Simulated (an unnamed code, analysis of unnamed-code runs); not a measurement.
# V_Si-V_Si (−1) in a 64-atom cell of Si (Fd-3m), part 2 of 3

One charge state (−1) of a complex in Si (Fd-3m), run in a cell of 64 host atoms with 2 Si taken out.

unnamed code; plane-wave PAW DFT, r2SCAN; relaxation and single points of a defect supercell at fixed charge in a uniform background.

So far: The starting structure; Relaxing the atoms, r2SCAN.

### 2. Relaxing the atoms, r2SCAN (continued)

Level of this step: plane-wave PAW DFT, r2SCAN; relaxation of all atoms of a defect supercell at fixed charge in a uniform background (unnamed code).

The steps of the relaxation:

| step | energy less that of the first step (eV) | largest force component (eV/Å) |
| --- | --- | --- |
| 1 | 0.0000 | 1.1503 |
| 2 | -0.9941 | 0.3866 |
| 3 | -1.0814 | 0.0649 |
| 4 | -1.0796 | 0.0556 |
| 5 | -1.0857 | 0.0068 |

Relaxation step 4 was tried and not accepted.

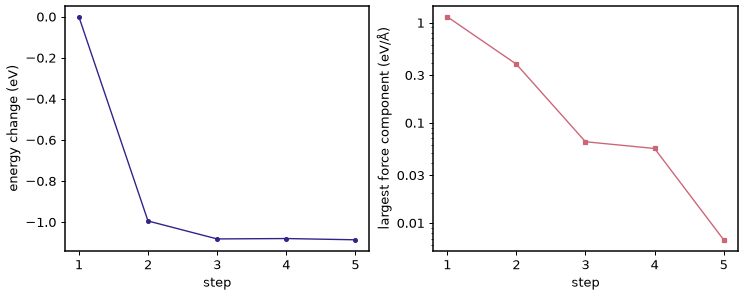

Energy and largest force along the relaxation.

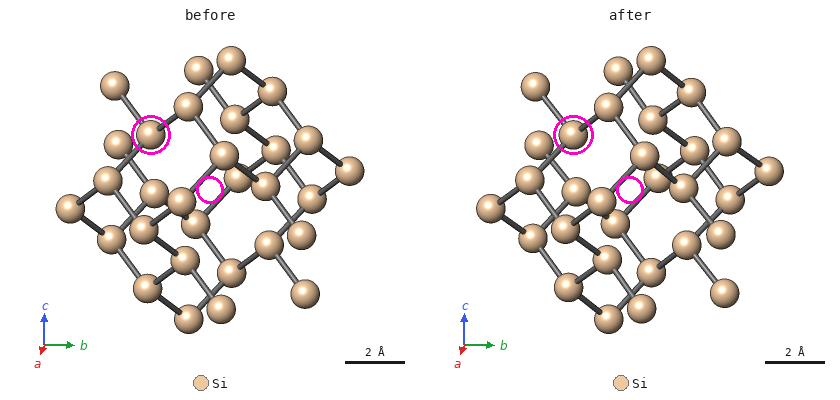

Before and after: the atoms that start within 5 Å of the centre. Si41, which moves most, is ringed if it is among them. A ring with no atom in it marks the empty centre.

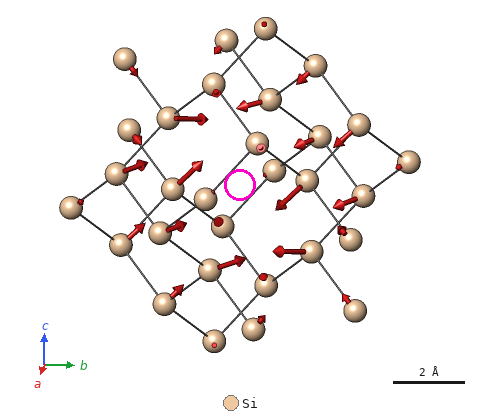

Displacements in the relaxation from the typed sites near the centre, exaggerated, the mean shift taken out; the longest in the cell stands for 0.12 Å. A ring marks the centre wherever it is empty.

The atoms that moved most (Å, from the sites as typed, ahead of the random displacement, the mean shift of all atoms taken out):

| atom | dx | dy | dz | length |
| --- | --- | --- | --- | --- |
| Si41 | -0.083 | 0.081 | -0.020 | 0.117 |
| Si22 | 0.080 | -0.078 | 0.017 | 0.113 |
| Si59 | -0.029 | -0.067 | -0.073 | 0.103 |
| Si12 | 0.031 | 0.064 | 0.071 | 0.100 |
| Si37 | -0.042 | 0.070 | 0.018 | 0.084 |
| Si44 | -0.057 | 0.059 | 0.012 | 0.083 |
| Si27 | 0.056 | -0.057 | -0.013 | 0.081 |
| Si26 | 0.037 | -0.063 | -0.011 | 0.074 |

The largest force component ends at 0.0068 eV/Å, within the tolerance of 0.01 eV/Å. The energy fell by 1.09 eV, counted from the randomly displaced start.

Neighbours of the ideal centre at the end:

```csv
atom,distance (Å)
Si41,2.876
Si59,2.881
Si22,2.887
Si12,2.889
Si37,2.911
Si26,2.917
Si44,3.948
Si27,3.954
Si43,3.958
Si28,3.962
Si56,3.966
Si7,3.975
Si30,3.978
Si33,3.984
Si57,3.994
Si45,3.994
```

### 3. Levels and charges at this geometry

The relaxed structure is kept and the sampling changed to a 2×2×2 shifted mesh. This run also reports how far each state near the gap is spread, and the spin density at the nuclei.

The sampling is now a 2×2×2 shifted mesh.

qm1_M1.point/input.yaml

```yaml
crystal:
  checkpoint: "../qm1_M1.relax_smeared.run"
  host: checkpoint
total_charge: -1
basis:
  ecutwfc: 500
  xc_grid: 2
hamiltonian:
  xc: r2scan
kpoints:
  mp_grid: { grid: [2, 2, 2], shift: [0.5, 0.5, 0.5] }
magnetization:
  spin_polarized: true
  initial_magnetization: 1
  spin_locking: { lock_magnetization: hard }
scf:
  occupations: { method: fermi_dirac, width: 0.01 }
  max_iter: 60
output:
  forces: true
  eigenvalues: true
  charged_corrections:
    epsilon: 13.23
    static_epsilon: 13.23
    defect_position: [0.4375, 0.4375, 0.5625]
  eigenstates: { localisation: true }
  populations: true
  efg: {}
  band_densities: [{ bands: [v1, v1] }, { bands: [c1, c1] }]
  write_density: true
  write_potential: true
  volumetric_format: npy
  elf: true
checkpoint:
  read: "../qm1_M1.relax_smeared.run"
  write: "../qm1_M1.point.run"
  compress: false
  write_wavefunctions: false
  write_every: 100000
```

Command:

```bash
$ dft run input.yaml --threads 4 --pin off --max-ram 8478MiB --backend cpu --events-out ev --progress --plain --runs-dir out
```

Numbers of over 12 decimals in the logs are rounded to 6 here.

What it wrote:

```text
[...]
crystal.checkpoint: the structure is that of <dir>, a `relax` run, at its step 5: its result, under r2scan at a charge of -1 e; 62 atoms read, 0 with a starting moment; crystal.structure_sha256 for this input is
[...]
Crystal: 62 atoms, lattice volume = 1290.932 Å³
Basis set: ecut = 500 eV, 32795 PW (Γ), exchange–correlation on 160×160×160 points (8 copies of the dense FFT grid, shifted against one another)
Bands: 187, of which v1, the nominal top of the filled ones, is band 125 counted from 1 (124 counted from 0)
Symmetry: 1 space group operations
[...]
k-points: 4 of 8 (time reversal used)
[...]
Stability of the state it starts from, as read at its close in the collinear treatment: not read, because the mixer in use, unlike msr1, does not test its closes by its own steps (another_mixer); its run was given moments
Starting moments: Σ|m| = 1 μB on 62 of 62 sites; this step starts from the density that it was given
[...]
SCF iter   1: F=—  HF=-39609.992501 eV  |F-HF|=—  |Δ(HF+E_count)|=         —  Δρ=1.48e-3 (↑1.31e-3 ↓1.48e-3)  dr2=2.03e-1  dr2_τ=2.78e-4  dr2_m=1.23e-3  M=1.000 μB ∫|m|=1.235 μB  β_m=1.20  ethr=8.36e-5  ⟨swp⟩=6.4  Hψ=10994  notcnv=0
[...]
spin=Collinear: Resta preconditioning applied to the charge; magnetization (m = ρ↑ − ρ↓) channel mixes plain (no charge-response kernel on spin).
SCF iter   2: F=—  HF=-39609.983701 eV  |F-HF|=—  |Δ(HF+E_count)|=   8.80e-3  Δρ=1.03e-3 (↑9.45e-4 ↓1.03e-3)  dr2=8.42e-2  dr2_τ=4.95e-5  dr2_m=2.26e-4  M=1.000 μB ∫|m|=1.187 μB  β_m=1.20  ethr=8.15e-5  ⟨swp⟩=2.8  Hψ=2224  notcnv=0  κ⁻¹=1.0e0(r=1)
[...]
SCF iter  30: F=-39609.980965 eV  HF=-39609.980965 eV  |F-HF|=2.66e-9  |Δ(HF+E_count)|=  9.68e-10  Δρ=1.73e-7 (↑1.73e-7 ↓1.73e-7)  dr2=3.08e-9  dr2_τ=2.20e-12  dr2_m=1.72e-10  M=1.000 μB ∫|m|=1.478 μB  ethr=3.66e-12  ⟨swp⟩=8.0  Hψ=7382  notcnv=0
SCF 1 converged in 30 iterations: F = -39609.980965 eV  dr2 = 3.08e-9
[...]
this state was not tested for a lower state beside it, because the mixer in use, unlike msr1, does not test its closes by its own steps (another_mixer; see scf.mixing.algorithm and scf.lower_state_search)
SCF converged after 30 iterations
Magnetization: 1.0000 μB (125.0000 up, 124.0000 down)
Absolute magnetization: 1.4828 μB (∫|ρ↑−ρ↓|, with the PAW one-centre terms)
[...]
Per-site moments (μB) at R_I (Å): [(-7.674381703357942e-5, 0.970459), (-0.00151702, 0.971725), (0.00238795, 0.971822), [... 59 left out ...]
Free energy (F): -39609.980965 eV
[...]
Internal energy: -39609.978538 eV  (E = F + TS)
E sigma→0 (E₀):  -39609.979751 eV
Entropy (-TS):   -0.002426 eV (-0.039 meV/atom)
Fermi energy:    6.055919 (↑ 6.017678, ↓ 6.094159) eV
[...]
--- Forces (eV/Å), atoms counted from 1 ---
  atom   1  Si     0.03145103     0.03153943    -0.03526298
  atom   2  Si     0.00405966     0.02723297    -0.03682808
  [... 9 atoms left out ...]
  atom  12  Si     0.19994235     0.09797760     0.13355991
  [... 9 atoms left out ...]
  atom  22  Si     0.12696429    -0.05398441     0.21289898
  [... 3 atoms left out ...]
  atom  26  Si     0.12601403    -0.19399790    -0.17238275
  atom  27  Si    -0.02733949     0.02994353    -0.05055643
  atom  28  Si    -0.02393315     0.03397666     0.12034864
  [... 8 atoms left out ...]
  atom  37  Si    -0.11127443     0.19693765     0.16719873
  [... 3 atoms left out ...]
  atom  41  Si    -0.11552770     0.06969934    -0.21633904
  [... 1 atom left out ...]
  atom  43  Si     0.02830100    -0.04324308    -0.11716947
  atom  44  Si     0.01500569    -0.02555998     0.05640693
  [... 14 atoms left out ...]
  atom  59  Si    -0.17775411    -0.07321030    -0.12130093
  [... 3 atoms left out ...]
  max |Σ_I F_I| component: 4.53e-3 eV/Å
--- PAW observables at the nuclei: V_zz in 10²¹ V/m², potentials from the cell's mean, atoms counted from 1 ---
  [... 22 lines on atoms farther from the defect left out ...]
  atom  12  Si V_zz =    +2.862162   η = 0.1560   by run symmetry: allowed
            electrostatic potential = -1357.475346 V   contact ρ = 12792.478551 e/Å³   contact ρ_s (e/Å³): all electrons +0.360379, valence +0.344242
  [... 18 lines on atoms farther from the defect left out ...]
  atom  22  Si V_zz =    +3.348364   η = 0.1708   by run symmetry: allowed
[...]
atom  26  Si V_zz =    +3.913615   η = 0.1261   by run symmetry: allowed
[...]
atom  27  Si V_zz =    +1.007711   η = 0.1705   by run symmetry: allowed
[...]
atom  28  Si V_zz =    +1.194903   η = 0.0360   by run symmetry: allowed
[...]
atom  37  Si V_zz =    +3.832683   η = 0.1289   by run symmetry: allowed
[...]
atom  41  Si V_zz =    +3.336686   η = 0.1703   by run symmetry: allowed
[...]
atom  43  Si V_zz =    +1.151831   η = 0.0437   by run symmetry: allowed
[...]
atom  44  Si V_zz =    +1.060761   η = 0.1837   by run symmetry: allowed
[...]
atom  59  Si V_zz =    +3.137743   η = 0.1537   by run symmetry: allowed
[...]
--- Charged-cell corrections in eV (Makov–Payne, q = -1.000 e, ε = 13.230) ---
[...]
E_corr1          = +0.141807  (monopole, q²α_M/2εL)
[...]
--- Band table (eV; the first three rows and the last of 8) ---
[...]
[... further k-points left out ...]
--- Löwdin populations: 62 sites ---
  site symbol       q [e]    m [muB]
     0     Si      3.9686    -0.0002
     1     Si      3.9678    -0.0038
  [... 9 atoms left out ...]
    11     Si      4.0616     0.0322
  [... 9 atoms left out ...]
    21     Si      4.0405     0.2083
  [... 3 atoms left out ...]
    25     Si      4.0268     0.2020
    26     Si      3.9624     0.0068
    27     Si      3.9622    -0.0029
  [... 8 atoms left out ...]
    36     Si      4.0281     0.2151
  [... 3 atoms left out ...]
    40     Si      4.0437    -0.0994
  [... 1 atom left out ...]
    42     Si      3.9625     0.0065
    43     Si      3.9619     0.0089
  [... 14 atoms left out ...]
    58     Si      4.0480     0.1977
  [... 3 atoms left out ...]
  spilling = 0.010341 (of n_electrons = 249.000000)
--- Band densities, each state counted as filled ---
  window                                       electrons  max residual (eV)  cut levels
  bands: [v1, v1]                    1.000000 + 1.000000             4.8e-4           0
  bands: [c1, c1]                    1.000000 + 1.000000             4.5e-4           0
```

Wall time 13 min (4 threads of Arm Neoverse V1, shared host); peak memory 6.4 GiB.

In the SCF lines HF is the Harris–Foulkes energy and dr2 the Hartree energy of the density residual, in eV; the loop may stop once dr2 is under the threshold and the program's other checks hold. Hψ counts applications of the Hamiltonian.

Under r2SCAN at a 2×2×2 shifted mesh the largest force component on this structure is 0.22 eV/Å, so it isn't at rest in these settings.

States next to the filling edge at the first k-point, on the run's own zero (eigenstates.tsv). The participation number counts the atoms that a state is spread over, of 62; bands count from 0.

```csv
spin,band,energy (eV),occupation,participation,largest share on,share
down,118,4.885,1.00,42.5,Si41,0.06
down,119,4.888,1.00,55.1,Si10,0.03
down,120,5.055,1.00,25.5,Si22,0.10
down,121,5.275,1.00,52.1,Si12,0.03
down,122,5.366,1.00,58.5,Si12,0.03
down,123,5.862,1.00,10.4,Si12,0.26
down,124,6.143,0.01,16.9,Si59,0.15
down,125,6.213,0.00,17.3,Si26,0.16
down,126,6.859,0.00,19.5,Si37,0.12
down,127,6.932,0.00,59.0,Si37,0.03
down,128,6.974,0.00,57.0,Si39,0.02
up,120,4.962,1.00,33.8,Si26,0.09
up,121,5.250,1.00,51.8,Si12,0.03
up,122,5.344,1.00,56.9,Si59,0.04
up,123,5.686,1.00,9.9,Si59,0.27
up,124,5.923,1.00,16.9,Si22,0.14
up,125,6.000,0.86,15.7,Si12,0.15
up,126,6.627,0.00,14.6,Si41,0.16
up,127,6.915,0.00,59.6,Si62,0.02
up,128,6.959,0.00,56.6,Si55,0.02
up,129,6.969,0.00,59.2,Si55,0.02
up,130,7.372,0.00,60.8,Si31,0.02
```

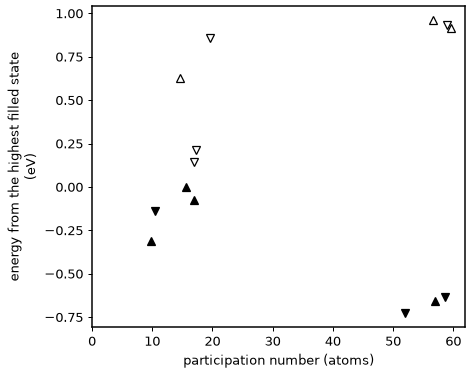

States next to the filling edge at the first k-point: energy against spread. Filled marks are occupied, open marks empty; triangles up and down are the spins.

Valence electrons by atom (Löwdin), nearest atoms first, with the excess over far atoms of the same element, which can also hold differences between inequivalent host sites (the log counts sites from 0):

| atom | distance from the centre (Å) | electrons | excess |
| --- | --- | --- | --- |
| Si41 | 2.88 | 4.044 | 0.074 |
| Si59 | 2.88 | 4.048 | 0.078 |
| Si22 | 2.89 | 4.040 | 0.071 |
| Si12 | 2.89 | 4.062 | 0.092 |
| Si37 | 2.91 | 4.028 | 0.058 |
| Si26 | 2.92 | 4.027 | 0.057 |
| Si44 | 3.95 | 3.962 | -0.008 |
| Si27 | 3.95 | 3.962 | -0.007 |

The largest moments in the atoms' spheres: Si37 0.08, Si22 0.08, Si59 0.07, Si26 0.07, Si41 -0.03, Si12 0.01 μB.

Isotropic hyperfine couplings from the contact spin densities (Fermi contact term with core polarisation, no dipolar part), the largest:

```csv
atom,isotope,distance from the centre (Å),contact spin density (e/Å³),A (MHz)
Si37,29Si,2.91,1.71,-224.6
Si59,29Si,2.88,1.57,-206.9
Si22,29Si,2.89,1.55,-203.8
Si26,29Si,2.92,1.33,-175.3
Si41,29Si,2.88,-0.552,72.6
Si12,29Si,2.89,0.360,-47.5
Si16,29Si,6.76,0.313,-41.2
Si9,29Si,6.77,0.233,-30.7
Si23,29Si,6.77,0.174,-22.9
Si62,29Si,6.76,0.166,-21.9
```

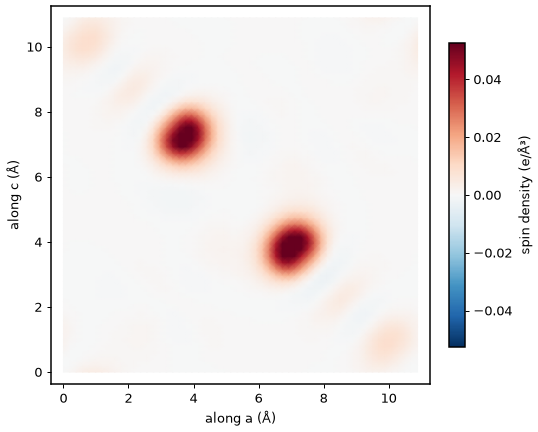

Spin density in the ac plane at fractional y = 0.437, through the centre.

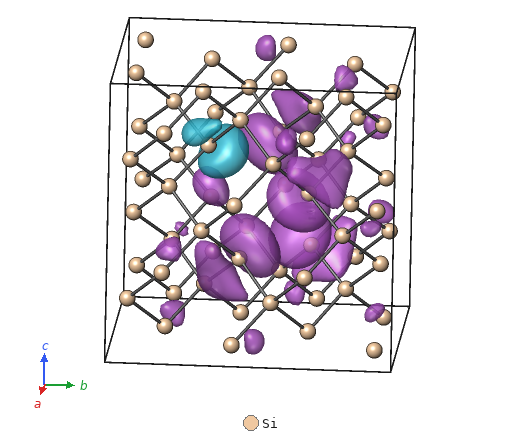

Surfaces of spin density = ±0.0058 e/Å³, which hold about 50 % of the integral of its size. The two colours are the two signs. Bonds to atoms that aren't drawn are left out.

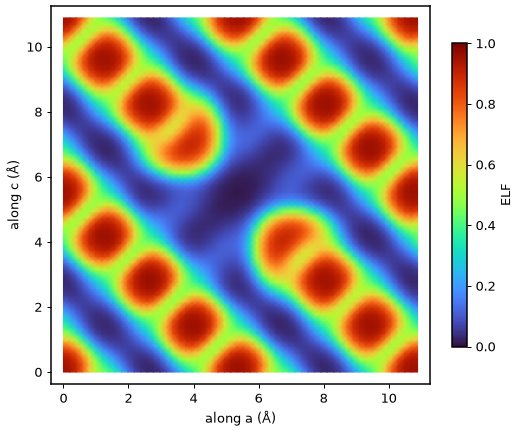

ELF in the ac plane at fractional y = 0.437, through the centre. It is the smooth field of the valence electrons, not physical close to the nuclei.

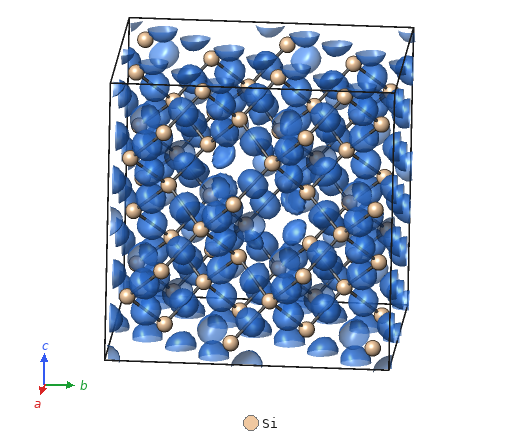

Surface of ELF = 0.85. Bonds to atoms that aren't drawn are left out.

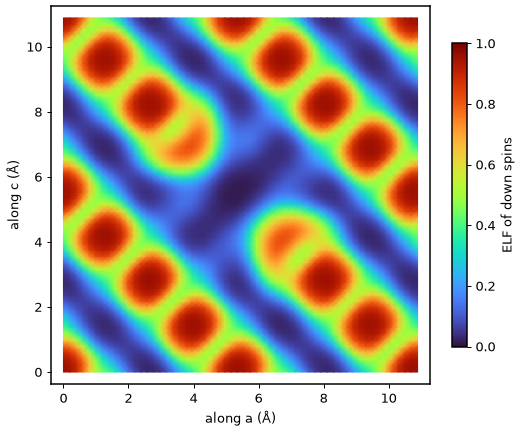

ELF of down spins in the ac plane at fractional y = 0.437, through the centre. It is the smooth field of the valence electrons, not physical close to the nuclei.

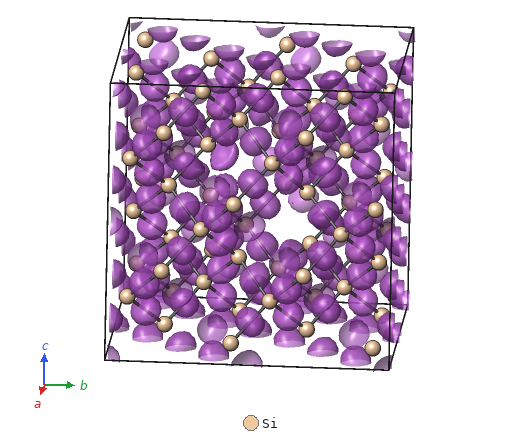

Surface of ELF of down spins = 0.85. Bonds to atoms that aren't drawn are left out.

(Part 2 of 3 ends here.)

[Logs are printed without paths, hosts, clocks, repeated set-up lines and the standing remarks that a program may print on its own settings, such as how far it seeks lower states.]

[Hosts, paths, dates, database ids (printed as entryN), source tags and the programs' standing remarks are cut or masked in the printed files.]

[A defect's name tells the site on which it was built; relaxed atoms can leave that site.]

[For some hosts the program warned that the k-mesh of the response run may be too coarse for force constants and the static dielectric constant; such warnings are not shown here.]
